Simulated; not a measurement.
# Optical response of RuS₂

RuS₂, cubic, space group Pa3̄ (No. 205), with a = 5.611 Å. The response was computed with LDA, from independent transitions between the bands, on a mesh of 4 × 4 × 4 k-points, with Gaussian lines of 0.25 eV full width.

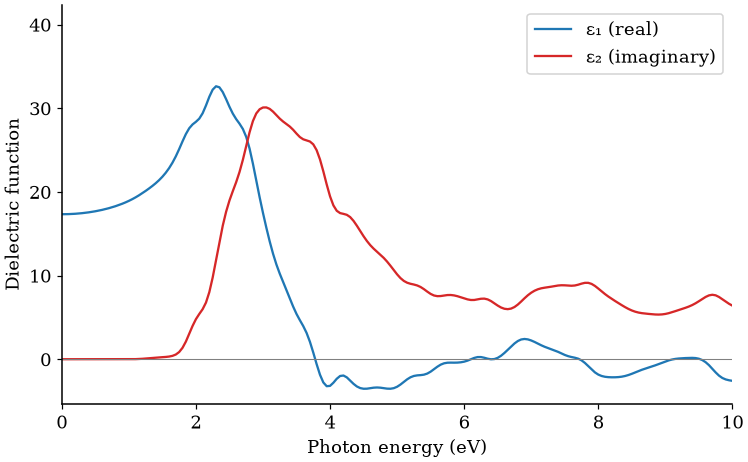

With the ions held still, the dielectric constant at zero frequency is 17.33; its root, 4.16, is the refractive index between the lattice vibrations and the gap. ε₂ is largest at 3.0 eV, where it reaches 30.1, with a further clear peak at 7.8 eV. ε₁ first turns negative at 3.8 eV. The smallest vertical gap on the mesh is 0.92 eV, yet ε₂ stays very small up to about 1.7 eV: the transitions in between are weak.

Small bumps, above all near the onset, can be left over from the k-mesh. Local fields are left out. The smallest gap of all, 0.71 eV on the mesh, is indirect; the weak absorption that sets in there needs phonons and is missing here. LDA as a rule gives too small gaps, so direct absorption probably starts at a higher energy in the real crystal.

Run time: 68 s on 4 threads of Arm Neoverse V1, shared host (SCF and optical response, LDA, RuS2, 12 atoms, k-mesh 4×4×4, cutoff 420 eV, dense mesh 4×4×4).
